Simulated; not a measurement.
# CHGeP (triplet): PBE, r2SCAN, B97M-V, PBE0, B3LYP over vertical spin and charge gaps and displaced geometries, cc-pVDZ, part 2 of 3

Gaussian basis; cc-pVDZ, all electrons in the functionals.

## (15) r2SCAN, displaced geometry v2

The input, in.yaml:

```yaml
crystal:
  periodic: [false, false, false]
  atoms:
    - {symbol: C, position_ang: [0.098795, -0.770772, 2.270265]}
    - {symbol: P, position_ang: [-0.066079, 0.540574, 1.260844]}
    - {symbol: Ge, position_ang: [0.010541, -0.117148, -0.887035]}
    - {symbol: H, position_ang: [0.093650, 1.015490, -1.871443]}
basis:
  gaussian: {orbitals: cc-pVDZ}
magnetization: {spin_polarized: true, initial_magnetization: 2}
hamiltonian: {xc: {name: r2SCAN}}
output: {forces: true}
```

Launch:

```sh
$ dft run in.yaml --threads 1 --pin off --events-out ev --progress --plain --max-ram 2393MiB
```

The program printed:

```text
Functional definition: r2SCAN
  name "r2SCAN"
  cite "Furness, Kaplan, Ning, Perdew & Sun, J. Phys. Chem. Lett. 11, 8208 (2020) doi:10.1021/acs.jpclett.0c02405"
  cite "Furness, Kaplan, Ning, Perdew & Sun, J. Phys. Chem. Lett. 11, 9248 (2020) doi:10.1021/acs.jpclett.0c03077"
  parent r2scan
  parameter k0 = 0.174
  parameter k1 = 0.065
  parameter a1 = 4.9479
  exchange = r2scan_x(k0 = k0, k1 = k1, a1 = a1)
  correlation = r2scan_c
698 factors; integrals over basis functions are off by at most 1.1e-3 eV
mean field evaluation 1: about -66841.9564 eV, gradient 3.8e1 eV
mean field evaluation 2: about -66745.3580 eV, gradient 8.8e1 eV
mean field evaluation 4: about -66848.9474 eV, gradient 1.9e1 eV
mean field evaluation 8: about -66852.0401 eV, gradient 2.9e-1 eV
mean field evaluation 16: about -66852.0479 eV, gradient 1.2e-2 eV
mean field evaluation 32: about -66851.8826 eV, gradient 1.2e0 eV
mean field -66852.04794062 eV, -2456.7674478720 hartree, gradient 5.3e-5 eV, S^2 2.176861; 7 other end points of the search recorded, 0 dependent functions left out
the calculation of the forces begins
reference -66852.04794992 eV, -2456.7674482139 hartree; 28, 26 occupied and 36, 38 virtual orbitals, 698 factors
Total energy: -66852.04794992 eV, -2456.7674482139 hartree
Atom 0 at     0.098795    -0.770772     2.270265 Å, force    -0.002671    -0.351277     0.392005 eV/Å
Atom 1 at    -0.066079     0.540574     1.260844 Å, force     0.009999     0.290990    -0.390158 eV/Å
Atom 2 at     0.010541    -0.117148    -0.887035 Å, force    -0.004566    -0.643524     0.584460 eV/Å
Atom 3 at     0.093650     1.015490    -1.871443 Å, force    -0.002762     0.703811    -0.586307 eV/Å
Dipole moment:    -0.024989     0.249486    -0.546569 e Å
```

Run time: 13 s. Hardware: 1 thread of Arm Neoverse V2, shared host.

From the report: ⟨S²⟩ of the determinant 2.177 (pure triplet: 2.00).

From charge 0, triplet: +0.7 kcal/mol.

## (16) B97M-V, charge 0, triplet

The input, in.yaml:

```yaml
crystal:
  periodic: [false, false, false]
  atoms:
    - {symbol: C, position_ang: [0.000000, -0.784213, 2.275657]}
    - {symbol: P, position_ang: [0.000000, 0.518760, 1.254642]}
    - {symbol: Ge, position_ang: [0.000000, -0.106539, -0.885057]}
    - {symbol: H, position_ang: [0.000000, 1.081369, -1.887679]}
basis:
  gaussian: {orbitals: cc-pVDZ}
magnetization: {spin_polarized: true, initial_magnetization: 2}
hamiltonian: {xc: {name: B97M-V}}
```

Launched as before.

The program printed, cut to the lines that bear on the results:

```text
Functional definition: B97M-V
  name "B97M-V"
  cite "Mardirossian & Head-Gordon, J. Chem. Phys. 142, 074111 (2015) doi:10.1063/1.4907719"
  cite "Becke, J. Chem. Phys. 107, 8554 (1997) doi:10.1063/1.475007"
  cite "Vydrov & Van Voorhis, J. Chem. Phys. 133, 244103 (2010) doi:10.1063/1.3521275"
  # Of w^i u^j: cxij and so on, Table III.
[...]
  gx(w, u) = cx00 + cx01*u + cx02*u^2 + (cx10 + cx11*u)*w
[...]
      + integral(e_c_pw_mod_opposite_spin*gos(b97_w_opposite, b97_u_opposite)) + vv10(b, c)
697 factors; integrals over basis functions are off by at most 1.2e-3 eV
[...]
mean field -66840.71712070 eV, -2456.3510479205 hartree, gradient 1.1e-5 eV, S^2 2.068810; 11 other end points of the search recorded, 0 dependent functions left out
reference -66840.71716321 eV, -2456.3510494825 hartree; 28, 26 occupied and 36, 38 virtual orbitals, 697 factors
Total energy: -66840.71716321 eV, -2456.3510494825 hartree
```

It took 43 s on 1 thread of Arm Neoverse V2, shared host.

From the report: ⟨S²⟩ of the determinant 2.069 (pure triplet: 2.00).

## (17) B97M-V, displaced geometry v1

The input, in.yaml:

```yaml
crystal:
  periodic: [false, false, false]
  atoms:
    - {symbol: C, position_ang: [-0.028651, -0.806641, 2.312312]}
    - {symbol: P, position_ang: [-0.029485, 0.480189, 1.280144]}
    - {symbol: Ge, position_ang: [0.018479, -0.085800, -0.902168]}
    - {symbol: H, position_ang: [-0.084298, 1.039294, -1.874988]}
basis:
  gaussian: {orbitals: cc-pVDZ}
magnetization: {spin_polarized: true, initial_magnetization: 2}
hamiltonian: {xc: {name: B97M-V}}
```

Launched as before.

The program printed, cut to the lines that bear on the results:

```text
Functional definition: B97M-V
  name "B97M-V"
  cite "Mardirossian & Head-Gordon, J. Chem. Phys. 142, 074111 (2015) doi:10.1063/1.4907719"
  cite "Becke, J. Chem. Phys. 107, 8554 (1997) doi:10.1063/1.475007"
  cite "Vydrov & Van Voorhis, J. Chem. Phys. 133, 244103 (2010) doi:10.1063/1.3521275"
  # Of w^i u^j: cxij and so on, Table III.
[...]
  gx(w, u) = cx00 + cx01*u + cx02*u^2 + (cx10 + cx11*u)*w
[...]
      + integral(e_c_pw_mod_opposite_spin*gos(b97_w_opposite, b97_u_opposite)) + vv10(b, c)
697 factors; integrals over basis functions are off by at most 1.1e-3 eV
[...]
mean field -66840.67280162 eV, -2456.3494192242 hartree, gradient 1.6e-5 eV, S^2 2.065682; 8 other end points of the search recorded, 0 dependent functions left out
reference -66840.67284422 eV, -2456.3494207899 hartree; 28, 26 occupied and 36, 38 virtual orbitals, 697 factors
Total energy: -66840.67284422 eV, -2456.3494207899 hartree
```

Wall time 19 s (1 thread of Arm Neoverse V2, shared host).

From the report: ⟨S²⟩ of the determinant 2.066 (pure triplet: 2.00).

From charge 0, triplet: +1.0 kcal/mol.

## (18) B97M-V, displaced geometry v2

The input, in.yaml:

```yaml
crystal:
  periodic: [false, false, false]
  atoms:
    - {symbol: C, position_ang: [0.098795, -0.770772, 2.270265]}
    - {symbol: P, position_ang: [-0.066079, 0.540574, 1.260844]}
    - {symbol: Ge, position_ang: [0.010541, -0.117148, -0.887035]}
    - {symbol: H, position_ang: [0.093650, 1.015490, -1.871443]}
basis:
  gaussian: {orbitals: cc-pVDZ}
magnetization: {spin_polarized: true, initial_magnetization: 2}
hamiltonian: {xc: {name: B97M-V}}
```

Launched as before.

The program printed, cut to the lines that bear on the results:

```text
Functional definition: B97M-V
  name "B97M-V"
  cite "Mardirossian & Head-Gordon, J. Chem. Phys. 142, 074111 (2015) doi:10.1063/1.4907719"
  cite "Becke, J. Chem. Phys. 107, 8554 (1997) doi:10.1063/1.475007"
  cite "Vydrov & Van Voorhis, J. Chem. Phys. 133, 244103 (2010) doi:10.1063/1.3521275"
  # Of w^i u^j: cxij and so on, Table III.
[...]
  gx(w, u) = cx00 + cx01*u + cx02*u^2 + (cx10 + cx11*u)*w
[...]
      + integral(e_c_pw_mod_opposite_spin*gos(b97_w_opposite, b97_u_opposite)) + vv10(b, c)
698 factors; integrals over basis functions are off by at most 1.1e-3 eV
[...]
mean field -66840.68461797 eV, -2456.3498534673 hartree, gradient 3.0e-5 eV, S^2 2.066740; 8 other end points of the search recorded, 0 dependent functions left out
reference -66840.68466051 eV, -2456.3498550306 hartree; 28, 26 occupied and 36, 38 virtual orbitals, 698 factors
Total energy: -66840.68466051 eV, -2456.3498550306 hartree
```

It took 19 s on 1 thread of Arm Neoverse V2, shared host.

From the report: ⟨S²⟩ of the determinant 2.067 (pure triplet: 2.00).

From charge 0, triplet: +0.7 kcal/mol.

## (19) PBE0, charge 0, triplet

The input, in.yaml:

```yaml
crystal:
  periodic: [false, false, false]
  atoms:
    - {symbol: C, position_ang: [0.000000, -0.784213, 2.275657]}
    - {symbol: P, position_ang: [0.000000, 0.518760, 1.254642]}
    - {symbol: Ge, position_ang: [0.000000, -0.106539, -0.885057]}
    - {symbol: H, position_ang: [0.000000, 1.081369, -1.887679]}
basis:
  gaussian: {orbitals: cc-pVDZ}
magnetization: {spin_polarized: true, initial_magnetization: 2}
hamiltonian: {xc: {name: PBE0}}
output: {orbitals: {seedname: orbitals}}
```

Same command.

The program printed, cut to the lines that bear on the results:

```text
Functional definition: PBE0
  name "PBE0"
  cite "Adamo & Barone, J. Chem. Phys. 110, 6158 (1999) doi:10.1063/1.478522"
  cite "Perdew, Burke & Ernzerhof, Phys. Rev. Lett. 77, 3865 (1996) doi:10.1103/PhysRevLett.77.3865"
  parent pbe
[...]
697 factors; integrals over basis functions are off by at most 1.2e-3 eV
[...]
mean field -66841.59441062 eV, -2456.3832877303 hartree, gradient 2.8e-5 eV, S^2 2.154026; 3 other end points of the search recorded, 0 dependent functions left out
reference -66841.59443284 eV, -2456.3832885470 hartree; 28, 26 occupied and 36, 38 virtual orbitals, 697 factors
Total energy: -66841.59443284 eV, -2456.3832885470 hartree
```

Wall time 5.5 s (1 thread of Arm Neoverse V2, shared host).

From the report: ⟨S²⟩ of the determinant 2.154 (pure triplet: 2.00).

## (20) PBE0, charge 0, singlet

in.yaml: that of step 19 with these lines changed.

```diff
@@ -9,3 +9,3 @@
   gaussian: {orbitals: cc-pVDZ}
-magnetization: {spin_polarized: true, initial_magnetization: 2}
+magnetization: {spin_polarized: true, initial_magnetization: 0}
 hamiltonian: {xc: {name: PBE0}}
```

The command is unchanged.

The program printed, cut to the lines that bear on the results:

```text
Functional definition: PBE0
  name "PBE0"
  cite "Adamo & Barone, J. Chem. Phys. 110, 6158 (1999) doi:10.1063/1.478522"
  cite "Perdew, Burke & Ernzerhof, Phys. Rev. Lett. 77, 3865 (1996) doi:10.1103/PhysRevLett.77.3865"
  parent pbe
[...]
697 factors; integrals over basis functions are off by at most 1.2e-3 eV
[...]
mean field -66842.29716132 eV, -2456.4091133423 hartree, gradient 9.8e-6 eV, S^2 0.000000; 3 other end points of the search recorded, 0 dependent functions left out
reference -66842.29718257 eV, -2456.4091141232 hartree; 27, 27 occupied and 37, 37 virtual orbitals, 697 factors
Total energy: -66842.29718257 eV, -2456.4091141232 hartree
```

Run time: 6 s. Hardware: 1 thread of Arm Neoverse V2, shared host.

From the report: ⟨S²⟩ of the determinant 0.000 (pure singlet: 0.00).

From charge 0, triplet: -16.2 kcal/mol.

The fields below are evaluated on a grid from the run's orbitals.

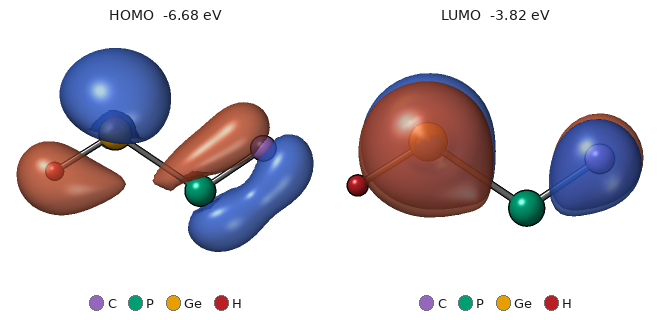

Frontier orbitals at PBE0/cc-pVDZ (alpha spin); each surface holds 70 % of the orbital's density, blue and red mark the sign.

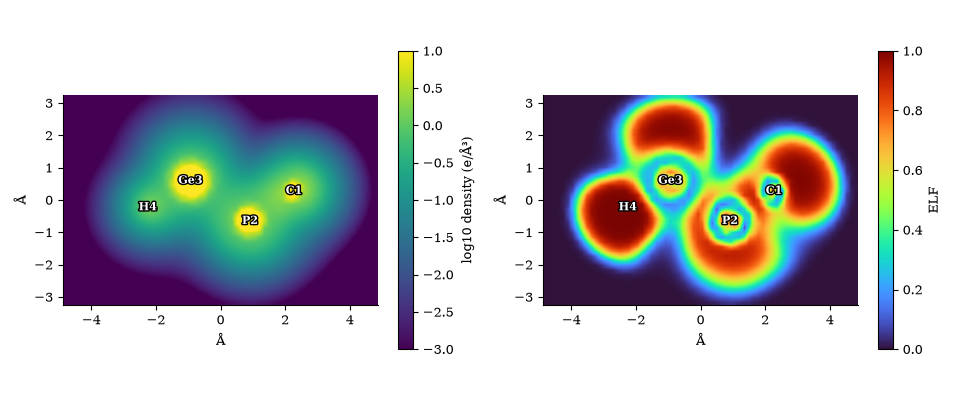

Density (left) and ELF (right) in a plane through or near 4 of the atoms.

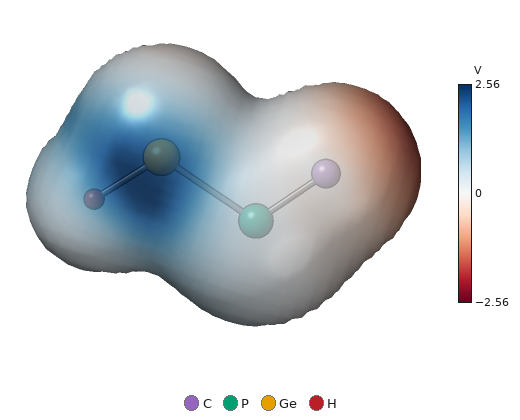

Electrostatic potential on the surface of density 0.002 e/bohr³; red is low, blue high. It runs from -1.54 V near C1 to 2.56 V near Ge3.

## (21) PBE0, charge 0, quintet

in.yaml: that of step 20 with these lines changed.

```diff
@@ -9,4 +9,4 @@
   gaussian: {orbitals: cc-pVDZ}
-magnetization: {spin_polarized: true, initial_magnetization: 0}
+magnetization: {spin_polarized: true, initial_magnetization: 4}
 hamiltonian: {xc: {name: PBE0}}
-output: {orbitals: {seedname: orbitals}}
+output: {forces: true, orbitals: {seedname: orbitals}}
```

Same command.

The program printed:

```text
Functional definition: PBE0
  name "PBE0"
  cite "Adamo & Barone, J. Chem. Phys. 110, 6158 (1999) doi:10.1063/1.478522"
  cite "Perdew, Burke & Ernzerhof, Phys. Rev. Lett. 77, 3865 (1996) doi:10.1103/PhysRevLett.77.3865"
  parent pbe
  parameter a = 0.25
  parameter kappa = 0.804
  parameter beta = 0.06672455060314922
  exchange = (1 - a)*pbe_x(kappa = kappa, mu = beta*pi^2/3) + a*exact_x
  correlation = pbe_c(beta = beta)
697 factors; integrals over basis functions are off by at most 1.2e-3 eV
mean field evaluation 1: about -66836.4403 eV, gradient 2.3e1 eV
mean field evaluation 2: about -66816.9893 eV, gradient 5.1e1 eV
mean field evaluation 4: about -66840.2330 eV, gradient 3.3e0 eV
mean field evaluation 8: about -66840.3989 eV, gradient 7.0e-1 eV
mean field evaluation 16: about -66840.4139 eV, gradient 1.4e-3 eV
mean field -66840.41393794 eV, -2456.3399061596 hartree, gradient 4.6e-5 eV, S^2 6.095013; 0 other end points of the search recorded, 0 dependent functions left out
the calculation of the forces begins
reference -66840.41396148 eV, -2456.3399070248 hartree; 29, 25 occupied and 35, 39 virtual orbitals, 697 factors
Total energy: -66840.41396148 eV, -2456.3399070248 hartree
Atom 0 at     0.000000    -0.784213     2.275657 Å, force     0.000000    -1.223334     0.267890 eV/Å
Atom 1 at     0.000000     0.518760     1.254642 Å, force    -0.000000     1.690694    -0.088103 eV/Å
Atom 2 at     0.000000    -0.106539    -0.885057 Å, force     0.000000    -0.487635    -0.152232 eV/Å
Atom 3 at     0.000000     1.081369    -1.887679 Å, force     0.000000     0.020275    -0.027555 eV/Å
Dipole moment:    -0.000000     0.030048    -0.259825 e Å
```

Wall time 3.8 s (1 thread of Arm Neoverse V2, shared host).

From the report: ⟨S²⟩ of the determinant 6.095 (pure quintet: 6.00).

From charge 0, triplet: +27.2 kcal/mol.

## (22) PBE0, charge 1, doublet

in.yaml: that of step 21 with these lines changed.

```diff
@@ -9,3 +9,4 @@
   gaussian: {orbitals: cc-pVDZ}
-magnetization: {spin_polarized: true, initial_magnetization: 4}
+total_charge: 1
+magnetization: {spin_polarized: true, initial_magnetization: 1}
 hamiltonian: {xc: {name: PBE0}}
```

The command is unchanged.

The program printed:

```text
Functional definition: PBE0
  name "PBE0"
  cite "Adamo & Barone, J. Chem. Phys. 110, 6158 (1999) doi:10.1063/1.478522"
  cite "Perdew, Burke & Ernzerhof, Phys. Rev. Lett. 77, 3865 (1996) doi:10.1103/PhysRevLett.77.3865"
  parent pbe
  parameter a = 0.25
  parameter kappa = 0.804
  parameter beta = 0.06672455060314922
  exchange = (1 - a)*pbe_x(kappa = kappa, mu = beta*pi^2/3) + a*exact_x
  correlation = pbe_c(beta = beta)
697 factors; integrals over basis functions are off by at most 1.2e-3 eV
mean field evaluation 1: about -66817.6581 eV, gradient 4.6e1 eV
mean field evaluation 2: about -66714.6245 eV, gradient 9.7e1 eV
mean field evaluation 4: about -66831.7433 eV, gradient 1.5e1 eV
mean field evaluation 8: about -66833.5660 eV, gradient 5.3e-1 eV
mean field evaluation 16: about -66833.6045 eV, gradient 2.1e-2 eV
mean field evaluation 32: about -66833.6045 eV, gradient 6.3e-5 eV
mean field -66833.60452823 eV, -2456.0896649683 hartree, gradient 3.8e-5 eV, S^2 0.913973; 6 other end points of the search recorded, 0 dependent functions left out
the calculation of the forces begins
reference -66833.60455067 eV, -2456.0896657930 hartree; 27, 26 occupied and 37, 38 virtual orbitals, 697 factors
Total energy: -66833.60455067 eV, -2456.0896657930 hartree
Atom 0 at     0.000000    -0.784213     2.275657 Å, force     0.000000    -1.054405     0.444041 eV/Å
Atom 1 at     0.000000     0.518760     1.254642 Å, force    -0.000000     1.474107    -0.178184 eV/Å
Atom 2 at     0.000000    -0.106539    -0.885057 Å, force     0.000000    -0.706199    -0.220870 eV/Å
Atom 3 at     0.000000     1.081369    -1.887679 Å, force    -0.000000     0.286496    -0.044987 eV/Å
Dipole moment:    -0.000000     0.187027    -0.412732 e Å
```

Run time: 6.5 s. Hardware: 1 thread of Arm Neoverse V2, shared host.

From the report: ⟨S²⟩ of the determinant 0.914 (pure doublet: 0.75).

From charge 0, triplet: +184.3 kcal/mol.

## (23) PBE0, charge 1, quartet

in.yaml: that of step 22 with these lines changed.

```diff
@@ -10,4 +10,4 @@
 total_charge: 1
-magnetization: {spin_polarized: true, initial_magnetization: 1}
+magnetization: {spin_polarized: true, initial_magnetization: 3}
 hamiltonian: {xc: {name: PBE0}}
-output: {forces: true, orbitals: {seedname: orbitals}}
+output: {orbitals: {seedname: orbitals}}
```

The command is unchanged.

The program printed, cut to the lines that bear on the results:

```text
Functional definition: PBE0
  name "PBE0"
  cite "Adamo & Barone, J. Chem. Phys. 110, 6158 (1999) doi:10.1063/1.478522"
  cite "Perdew, Burke & Ernzerhof, Phys. Rev. Lett. 77, 3865 (1996) doi:10.1103/PhysRevLett.77.3865"
  parent pbe
[...]
697 factors; integrals over basis functions are off by at most 1.2e-3 eV
[...]
mean field -66832.47710911 eV, -2456.0482330799 hartree, gradient 5.4e-6 eV, S^2 3.942186; 2 other end points of the search recorded, 0 dependent functions left out
reference -66832.47713229 eV, -2456.0482339316 hartree; 28, 25 occupied and 36, 39 virtual orbitals, 697 factors
Total energy: -66832.47713229 eV, -2456.0482339316 hartree
```

Run time: 6 s. Hardware: 1 thread of Arm Neoverse V2, shared host.

From the report: ⟨S²⟩ of the determinant 3.942 (pure quartet: 3.75).

From charge 0, triplet: +210.2 kcal/mol.

## (24) PBE0, displaced geometry v1

The input, in.yaml:

```yaml
crystal:
  periodic: [false, false, false]
  atoms:
    - {symbol: C, position_ang: [-0.028651, -0.806641, 2.312312]}
    - {symbol: P, position_ang: [-0.029485, 0.480189, 1.280144]}
    - {symbol: Ge, position_ang: [0.018479, -0.085800, -0.902168]}
    - {symbol: H, position_ang: [-0.084298, 1.039294, -1.874988]}
basis:
  gaussian: {orbitals: cc-pVDZ}
magnetization: {spin_polarized: true, initial_magnetization: 2}
hamiltonian: {xc: {name: PBE0}}
output: {forces: true, orbitals: {seedname: orbitals}}
```

Same command.

The program printed:

```text
Functional definition: PBE0
  name "PBE0"
  cite "Adamo & Barone, J. Chem. Phys. 110, 6158 (1999) doi:10.1063/1.478522"
  cite "Perdew, Burke & Ernzerhof, Phys. Rev. Lett. 77, 3865 (1996) doi:10.1103/PhysRevLett.77.3865"
  parent pbe
  parameter a = 0.25
  parameter kappa = 0.804
  parameter beta = 0.06672455060314922
  exchange = (1 - a)*pbe_x(kappa = kappa, mu = beta*pi^2/3) + a*exact_x
  correlation = pbe_c(beta = beta)
697 factors; integrals over basis functions are off by at most 1.1e-3 eV
mean field evaluation 1: about -66833.6156 eV, gradient 3.3e1 eV
mean field evaluation 2: about -66758.3472 eV, gradient 8.2e1 eV
mean field evaluation 4: about -66840.9700 eV, gradient 7.7e0 eV
mean field evaluation 8: about -66841.5375 eV, gradient 3.3e-1 eV
mean field evaluation 16: about -66841.5507 eV, gradient 1.8e-2 eV
mean field evaluation 32: about -66841.5508 eV, gradient 4.7e-5 eV
mean field -66841.55078164 eV, -2456.3816843947 hartree, gradient 2.1e-6 eV, S^2 2.145248; 4 other end points of the search recorded, 0 dependent functions left out
the calculation of the forces begins
reference -66841.55080424 eV, -2456.3816852254 hartree; 28, 26 occupied and 36, 38 virtual orbitals, 697 factors
Total energy: -66841.55080424 eV, -2456.3816852254 hartree
Atom 0 at    -0.028651    -0.806641     2.312312 Å, force     0.020620    -0.552599     0.432601 eV/Å
Atom 1 at    -0.029485     0.480189     1.280144 Å, force    -0.019886     0.553777    -0.600794 eV/Å
Atom 2 at     0.018479    -0.085800    -0.902168 Å, force     0.061037    -0.926476     0.893531 eV/Å
Atom 3 at    -0.084298     1.039294    -1.874988 Å, force    -0.061770     0.925298    -0.725338 eV/Å
Dipole moment:     0.004085     0.261770    -0.617524 e Å
```

Wall time 7.5 s (1 thread of Arm Neoverse V2, shared host).

From the report: ⟨S²⟩ of the determinant 2.145 (pure triplet: 2.00).

From charge 0, triplet: +1.0 kcal/mol.

## (25) PBE0, displaced geometry v2

The input, in.yaml:

```yaml
crystal:
  periodic: [false, false, false]
  atoms:
    - {symbol: C, position_ang: [0.098795, -0.770772, 2.270265]}
    - {symbol: P, position_ang: [-0.066079, 0.540574, 1.260844]}
    - {symbol: Ge, position_ang: [0.010541, -0.117148, -0.887035]}
    - {symbol: H, position_ang: [0.093650, 1.015490, -1.871443]}
basis:
  gaussian: {orbitals: cc-pVDZ}
magnetization: {spin_polarized: true, initial_magnetization: 2}
hamiltonian: {xc: {name: PBE0}}
output: {forces: true, orbitals: {seedname: orbitals}}
```

The command is unchanged.

The program printed:

```text
Functional definition: PBE0
  name "PBE0"
  cite "Adamo & Barone, J. Chem. Phys. 110, 6158 (1999) doi:10.1063/1.478522"
  cite "Perdew, Burke & Ernzerhof, Phys. Rev. Lett. 77, 3865 (1996) doi:10.1103/PhysRevLett.77.3865"
  parent pbe
  parameter a = 0.25
  parameter kappa = 0.804
  parameter beta = 0.06672455060314922
  exchange = (1 - a)*pbe_x(kappa = kappa, mu = beta*pi^2/3) + a*exact_x
  correlation = pbe_c(beta = beta)
698 factors; integrals over basis functions are off by at most 1.1e-3 eV
mean field evaluation 1: about -66833.9914 eV, gradient 3.2e1 eV
mean field evaluation 2: about -66762.7500 eV, gradient 8.1e1 eV
mean field evaluation 4: about -66840.9911 eV, gradient 7.4e0 eV
mean field evaluation 8: about -66841.5502 eV, gradient 3.7e-1 eV
mean field evaluation 16: about -66841.5672 eV, gradient 4.3e-2 eV
mean field evaluation 32: about -66841.5675 eV, gradient 1.3e-4 eV
mean field -66841.56748280 eV, -2456.3822981512 hartree, gradient 3.6e-6 eV, S^2 2.153481; 4 other end points of the search recorded, 0 dependent functions left out
the calculation of the forces begins
reference -66841.56750518 eV, -2456.3822989737 hartree; 28, 26 occupied and 36, 38 virtual orbitals, 698 factors
Total energy: -66841.56750518 eV, -2456.3822989737 hartree
Atom 0 at     0.098795    -0.770772     2.270265 Å, force    -0.013458    -0.207194     0.186171 eV/Å
Atom 1 at    -0.066079     0.540574     1.260844 Å, force     0.013731     0.195284    -0.186249 eV/Å
Atom 2 at     0.010541    -0.117148    -0.887035 Å, force    -0.008196    -0.710630     0.619706 eV/Å
Atom 3 at     0.093650     1.015490    -1.871443 Å, force     0.007922     0.722540    -0.619628 eV/Å
Dipole moment:    -0.025606     0.242920    -0.571041 e Å
```

Run time: 8.5 s. Hardware: 1 thread of Arm Neoverse V2, shared host.

From the report: ⟨S²⟩ of the determinant 2.153 (pure triplet: 2.00).

From charge 0, triplet: +0.6 kcal/mol.

(Continued in part 3 of 3.)
